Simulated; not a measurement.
# Angle-resolved view of the (100) face of fcc Al (6-atom slab), part 2 of 3

How far below the vacuum do the levels of the (100) face of fcc Al (6-atom slab) lie, and where along the normal do they sit?

What experiments report for this system:
- Work function, clean Al(100): 4.41 eV (quoted literature experimental value). Quoted in “Microstructure, Corrosion and Mechanical Properties of TiC Particles/Al-5Mg Composite Fillers for Tungsten Arc Welding of 5083 Aluminum Alloy”, 2019, pmc:6766326.
- Band energy, surface-state band bottom at Gamma-bar, energy below Fermi level: 2.76 eV (angle-resolved UPS (He I); sputtered and annealed clean single-crystal surface; Band bottom from a parabolic fit to the photoemission dispersion; Table II credits the experimental values to ref. 10). Quoted in “Theoretical analysis of the electronic structure of the stable and metastable c(2x2) phases of Na on Al(001): Comparison with angle-resolved ultra-violet photoemission spectra”, 1998, arxiv:cond-mat/9808012.

DFT, PBEsol, plane-wave PAW, scalar-relativistic; PAW set soft_1.

So far, work function, upper face (eV): step 2 (relaxation) 4.31.

**3. Bands by layer**

The main run: bands along the zone's path, each state's share in the top and middle regions, the DOS and the planar potential.

File input.yaml:

```yaml
crystal:
  lattice:
    - [2.8637824638, 0.0, 0.0]
    - [0.0, 2.8637824638, 0.0]
    - [0.0, 0.0, 24.125]
  atoms:
    - { symbol: Al, position: [0.0, 0.0, 0.711343014] }
    - { symbol: Al, position: [0.5, 0.5, 0.6271393157] }
    - { symbol: Al, position: [0.0, 0.0, 0.541968912] }
    - { symbol: Al, position: [0.5, 0.5, 0.458031088] }
    - { symbol: Al, position: [0.0, 0.0, 0.3728606843] }
    - { symbol: Al, position: [0.5, 0.5, 0.288656986] }
kpoints:
  mp_grid: { grid: [14, 14, 1] }
scf:
  occupations: { method: fermi_dirac, width: 0.05 }
  n_extra_bands: 8
hamiltonian:
  xc: pbesol
  pseudopotentials: { kind: paw, paw: { folder: soft_1 }, xc_functional: pbe }
output:
  forces: true
  write_potential: true
  volumetric_format: []
  dos:
    projected: true
    de: 0.05
    e_range: [-30, 12]
    method: { smearing: { sigma: 0.15, scheme: gaussian } }
  eigenstates:
    kpoints:
      - [0.5, 0.5, 0.0]
      - [0.475, 0.475, 0.0]
      - [0.45, 0.45, 0.0]
      - [0.425, 0.425, 0.0]
      - [0.4, 0.4, 0.0]
      - [0.375, 0.375, 0.0]
      # [... 40 more points ...]
      - [0.5, 0.42857143, 0.0]
      - [0.5, 0.46428571, 0.0]
    e_range: [-8.0, 4.0]
    unfold:
      supercell_matrix: [[1, 0, 0], [0, 1, 0], [0, 0, 1]]
      layers:
        axis: 3
        edges: [0.122854, 0.415446, 0.415546, 0.584454, 0.584554, 0.877146]
```

Command:

```bash
$ dft run input.yaml --threads 4 --pin off --max-ram 11264MiB --backend cpu --events-out ev --progress --plain --runs-dir out
```

Numbers of over 12 decimals in the logs are rounded to 6 here.

Log:

```text
[...]
Crystal: 6 atoms, lattice volume = 197.855 Å³
Basis set: ecut = 420 eV, 3877 PW (Γ), exchange–correlation on 40×40×324 points (8 copies of the dense FFT grid, shifted against one another)
Bands: 17, of which v1, the nominal top of the filled ones, is band 9 counted from 1 (8 counted from 0)
Symmetry: 16 space group operations
[...]
k-points: 36 of 196
[...]
SCF iter   1: F=—  HF=-3146.990849 eV  |F-HF|=—  |Δ(HF+E_count)|=         —  Δρ=1.92e-2  dr2=8.08e0  ethr=3.10e-3  ⟨swp⟩=8.9  Hψ=4721  notcnv=0  defer=5
[...]
SCF iter   7: F=-3146.142431 eV  HF=-3146.142431 eV  |F-HF|=3.96e-8  |Δ(HF+E_count)|=   1.06e-8  Δρ=3.55e-6  dr2=7.60e-8  ethr=5.56e-10  ⟨swp⟩=19.8  Hψ=5852  notcnv=0
SCF 1 converged in 7 iterations: F = -3146.142431 eV  dr2 = 7.60e-8
[...]
NSCF: frozen V_eff on 48 k-points
[...]
SCF converged after 7 iterations
Free energy (F): -3146.142431 eV
[...]
Internal energy: -3146.116636 eV  (E = F + TS)
E sigma→0 (E₀):  -3146.129534 eV
Entropy (-TS):   -0.025794 eV (-4.299 meV/atom)
Fermi energy:    1.848961 eV
[...]
--- Forces (eV/Å), atoms counted from 1 ---
  atom   1  Al     0.00000000     0.00000000    -0.01396368
  atom   2  Al     0.00000000     0.00000000    -0.12328778
  atom   3  Al     0.00000000     0.00000000     0.02973729
  atom   4  Al     0.00000000     0.00000000    -0.02973729
  atom   5  Al     0.00000000     0.00000000     0.12328778
  atom   6  Al     0.00000000     0.00000000     0.01396368
  max |Σ_I F_I| component: 1.73e-18 eV/Å
--- Band table (eV; the first three rows and the last of 36) ---
  k-point 0: bands = [... 5 lower, -1.8880, -0.3517, 2.3968, 4.4457, 5.8200, 6.1397, 7.3511, 7.6592, ... 4 higher]
  k-point 1: bands = [... 5 lower, -1.7990, -0.2665, 2.4814, 4.5286, 5.6473, 5.9123, 6.1768, 6.2941, ... 4 higher]
  k-point 2: bands = [... 5 lower, -1.5325, -0.0113, 2.7154, 3.7050, 4.2147, 4.8468, 5.2193, 6.1891, ... 4 higher]
  k-point 35: bands = [... 5 lower, 0.5134, 0.7646, 0.7646, 1.1307, 1.1307, 2.1530, 2.1530, 2.2217, ... 4 higher]
```

The job ended after 4.8 s (4 threads of Arm Neoverse V1, shared host; peak memory 0.48 GiB).

Reading the cycles: dr2 is the Hartree energy of the density residual (eV), the measure of convergence; HF is the Harris–Foulkes estimate of the energy, which meets the free energy F at convergence.

Numbers from this step:

```yaml
free_energy: -3146.1424 eV
energy_at_zero_smearing: -3146.1295 eV
smearing_term_ts: 0.02579 eV
fermi_energy: 1.849 eV
zero_of_energy: Fermi level
share_of_occupied_states_in_no_projected_shell: 0.0145 of the occupied states in the window
dos_at_the_fermi_level: 3.117 states/eV/cell
work_function_upper_face: 4.311 eV
work_function_lower_face: 4.311 eV
```

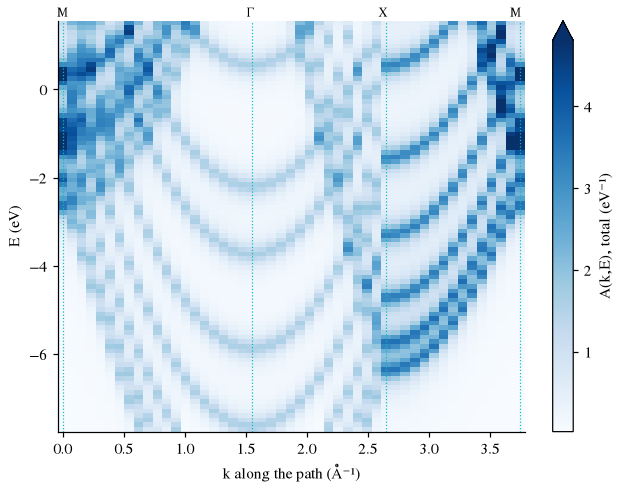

A(k,E), total over k along the path and E. Zero: Fermi level.

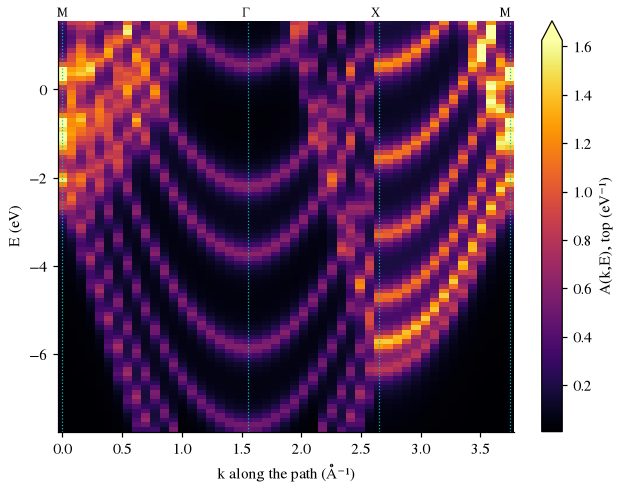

A(k,E), top over k along the path and E. Zero: Fermi level.

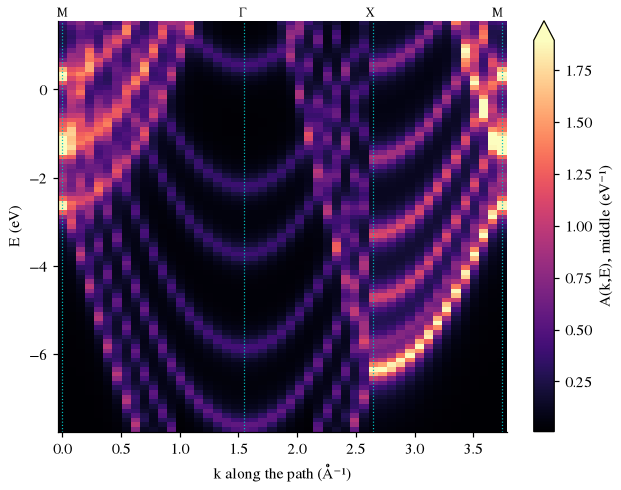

A(k,E), middle over k along the path and E. Zero: Fermi level.

Peaks of A(k,E) at the labelled points: for each region the eleven nearest the zero at most, each over 6 % of that point's highest, and the highest may be left out; weight and spread sum the levels within three half widths or 0.3 eV, so near peaks share levels. Peaks of the spectral function, the first 40 of 47 rows:

| point | weight on | E (eV) | A (1/eV) | weight near the peak | rms spread of levels (eV) |
| --- | --- | --- | --- | --- | --- |
| M | total | -2.62 | 3.71 | 4 | 0.295 |
| M | total | -2.04 | 4.003 | 4 | 0.295 |
| M | total | -1.12 | 5.52 | 6 | 0.254 |
| M | total | -0.74 | 4.611 | 6 | 0.254 |
| M | total | 0.34 | 6.495 | 4 | 0.034 |
| M | top | -2.62 | 0.875 | 1.266 | 0.278 |
| M | top | -2.04 | 1.551 | 1.266 | 0.278 |
| M | top | -1.08 | 1.732 | 1.892 | 0.248 |
| M | top | -0.74 | 1.695 | 1.892 | 0.248 |
| M | top | 0.34 | 2.197 | 1.352 | 0.034 |
| M | middle | -2.64 | 1.958 | 1.467 | 0.242 |
| M | middle | -2.04 | 0.9 | 1.467 | 0.242 |
| M | middle | -1.3 | 2.408 | 2.214 | 0.233 |
| M | middle | 0.34 | 2.099 | 1.294 | 0.034 |
| Γ | total | -7.64 | 1.619 | 1 | 0 |
| Γ | total | -5.86 | 1.631 | 1 | 0 |
| Γ | total | -3.74 | 1.642 | 1 | 0 |
| Γ | total | -2.2 | 1.638 | 1 | 0 |
| Γ | total | 0.54 | 1.624 | 1 | 0 |
| Γ | top | -7.64 | 0.528 | 0.325 | 0 |
| Γ | top | -5.86 | 0.598 | 0.367 | 0 |
| Γ | top | -3.74 | 0.625 | 0.381 | 0 |
| Γ | top | -2.2 | 0.623 | 0.381 | 0 |
| Γ | top | 0.54 | 0.598 | 0.368 | 0 |
| Γ | middle | -7.64 | 0.562 | 0.349 | 0 |
| Γ | middle | -5.86 | 0.433 | 0.265 | 0 |
| Γ | middle | -3.74 | 0.392 | 0.238 | 0 |
| Γ | middle | -2.2 | 0.389 | 0.238 | 0 |
| Γ | middle | 0.54 | 0.422 | 0.262 | 0 |
| X | total | -6.36 | 3.552 | 2 | 0 |
| X | total | -5.74 | 3.631 | 2 | 0 |
| X | total | -4.72 | 3.428 | 2 | 0 |
| X | total | -3.28 | 3.329 | 2 | 0 |
| X | total | -1.56 | 3.289 | 2 | 0 |
| X | total | 0.54 | 3.283 | 2 | 0 |
| X | top | -6.36 | 0.827 | 0.426 | 0 |
| X | top | -5.74 | 1.441 | 0.833 | 0 |
| X | top | -4.72 | 1.154 | 0.671 | 0 |
| X | top | -3.28 | 1.091 | 0.654 | 0 |
| X | top | -1.56 | 1.191 | 0.725 | 0 |

The DOS has structure finer than the step of the table below, so its rows give means over 1 eV, whole bins alone (the curve runs from -12.6 to 1.57 eV). Peaks (eV: height): total -3.6: 2.72, -1.9: 2.87, -1.2: 3.29, -0.6: 3.11, 0.0: 3.12, 0.6: 3.55, 1.5: 3.63; Al 3p -3.6: 1.82, -1.9: 1.95, -1.2: 2.29, -0.6: 2.10, 0.0: 2.23, 0.7: 2.37, 1.5: 2.29; Al 3s -4.3: 0.901, -3.3: 0.918, -1.9: 0.860, -1.2: 0.916, -0.6: 0.897, 0.6: 1.01, 1.4: 1.08.

Table of DOS by E, zero at the Fermi level; means over each step; values in states/eV/cell:

| E (eV) | total | Al 3p | Al 3s |
| --- | --- | --- | --- |
| -12 | 0 | 0 | 0 |
| -11 | 0.101 | 0.0249 | 0.0765 |
| -10 | 0.572 | 0.271 | 0.301 |
| -9 | 0.928 | 0.553 | 0.374 |
| -8 | 1.14 | 0.730 | 0.406 |
| -7 | 1.41 | 0.922 | 0.488 |
| -6 | 1.56 | 1.02 | 0.530 |
| -5 | 1.79 | 1.18 | 0.600 |
| -4 | 1.92 | 1.27 | 0.637 |
| -3 | 2.35 | 1.52 | 0.788 |
| -2 | 2.39 | 1.69 | 0.663 |
| -1 | 2.53 | 1.79 | 0.666 |
| 0 | 2.57 | 1.77 | 0.690 |
| 1 | 2.92 | 1.88 | 0.832 |

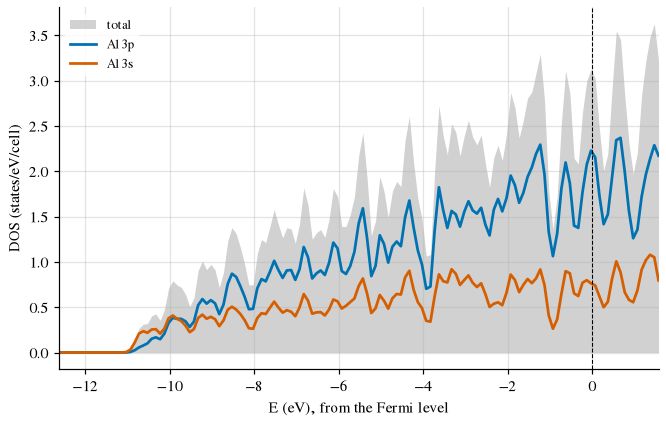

DOS against E.

This run's widths, added to any smearing of the DOS itself: Gaussian 0.2 eV, Lorentzian 0.05 eV plus 0.08 an eV of depth. Intensity against binding energy, zero at the Fermi level; values in % of the maximum within 13 eV:

| binding energy (eV) | 21.2 eV | 150 eV | 600 eV | 1486.7 eV | 5414.7 eV |
| --- | --- | --- | --- | --- | --- |
| -1 | 1.98 | 1.88 | 2.02 | 2.09 | 2.13 |
| 0 | 52.4 | 52.0 | 52.9 | 53.4 | 53.8 |
| 1 | 70.8 | 72.7 | 70.4 | 69.0 | 68.0 |
| 2 | 88.0 | 86.3 | 87.9 | 88.1 | 87.7 |
| 3 | 86.6 | 79.5 | 88.4 | 93.0 | 96.0 |
| 4 | 63.5 | 57.2 | 65.2 | 69.0 | 71.3 |
| 5 | 62.3 | 54.4 | 64.5 | 68.8 | 71.4 |
| 6 | 55.3 | 47.9 | 57.5 | 61.9 | 64.5 |
| 7 | 48.4 | 41.4 | 50.6 | 54.8 | 57.5 |
| 8 | 37.8 | 31.5 | 39.9 | 44.2 | 47.0 |
| 9 | 31.0 | 24.6 | 33.3 | 38.1 | 41.5 |
| 10 | 20.6 | 15.1 | 22.8 | 27.7 | 31.4 |
| 11 | 7.31 | 5.15 | 8.25 | 10.4 | 12.0 |
| 12 | - | 1.84 | 2.66 | 3.18 | 3.58 |

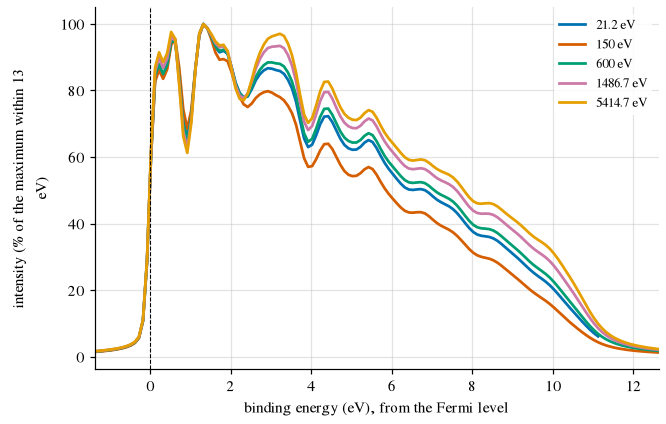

Intensity, plotted against binding energy.

Maxima picked by a test of local sharpness, so broad peaks and shoulders can be missing; peaks within 0.45 eV of a curve's cut are left out. Valence peaks, by row:

| photon energy (eV) | binding energy (eV) | height (% of the maximum within 13 eV) | main shell | its share (%) |
| --- | --- | --- | --- | --- |
| 21.2 | 5.45 | 65.13 | Al 3s | 68.48 |
| 21.2 | 4.4 | 72.51 | Al 3s | 67.46 |
| 21.2 | 2.95 | 86.73 | Al 3s | 65.51 |
| 21.2 | 1.85 | 92.04 | Al 3s | 60.69 |
| 21.2 | 1.35 | 100 | Al 3s | 57.26 |
| 21.2 | 0.6 | 96.24 | Al 3s | 58.46 |
| 21.2 | 0.2 | 87.68 | Al 3s | 57.41 |
| 150 | 5.45 | 57 | Al 3s | 53.1 |
| 150 | 4.4 | 64.18 | Al 3s | 51.03 |
| 150 | 2.9 | 79.78 | Al 3p | 52.2 |
| 150 | 1.85 | 89.52 | Al 3p | 57.37 |
| 150 | 1.35 | 100 | Al 3p | 61.84 |
| 150 | 0.6 | 96.34 | Al 3p | 60.86 |
| 150 | 0.2 | 86.76 | Al 3p | 62.56 |
| 600 | 5.45 | 67.19 | Al 3s | 72.14 |
| 600 | 4.4 | 74.82 | Al 3s | 71.52 |
| 600 | 2.95 | 88.51 | Al 3s | 70.02 |
| 600 | 1.85 | 92.35 | Al 3s | 65.63 |
| 600 | 1.3 | 100 | Al 3s | 62.74 |
| 600 | 0.6 | 96.18 | Al 3s | 64.16 |
| 600 | 0.2 | 88.6 | Al 3s | 63.41 |
| 1487 | 5.45 | 71.61 | Al 3s | 85.41 |
| 1487 | 4.4 | 79.84 | Al 3s | 85.27 |
| 1487 | 3.2 | 93.41 | Al 3s | 85.24 |
| 1487 | 1.85 | 93.33 | Al 3s | 81.86 |
| 1487 | 1.3 | 100 | Al 3s | 80.35 |
| 1487 | 0.55 | 97.37 | Al 3s | 81.93 |
| 1487 | 0.2 | 90.41 | Al 3s | 81.12 |
| 5415 | 5.45 | 74.16 | Al 3s | 95.47 |
| 5415 | 4.4 | 82.97 | Al 3s | 95.47 |
| 5415 | 3.25 | 97.05 | Al 3s | 95.53 |
| 5415 | 1.3 | 100 | Al 3s | 93.9 |
| 5415 | 0.55 | 98.65 | Al 3s | 94.5 |
| 5415 | 0.2 | 92.05 | Al 3s | 94.24 |

(Continued in part 3 of 3.)

[Logs are printed without paths, hosts, clocks, repeated set-up lines and the standing remarks that a program may print on its own settings, such as how far it seeks lower states.]

[Hosts, paths, dates, database ids (printed as entryN), source tags and the programs' standing remarks are cut or masked in the printed files.]

[Maps of the electrostatic potential energy from the program leave out the sawtooth potential of an applied field or a dipole correction, so their vacuum need not be flat; work functions include it.]
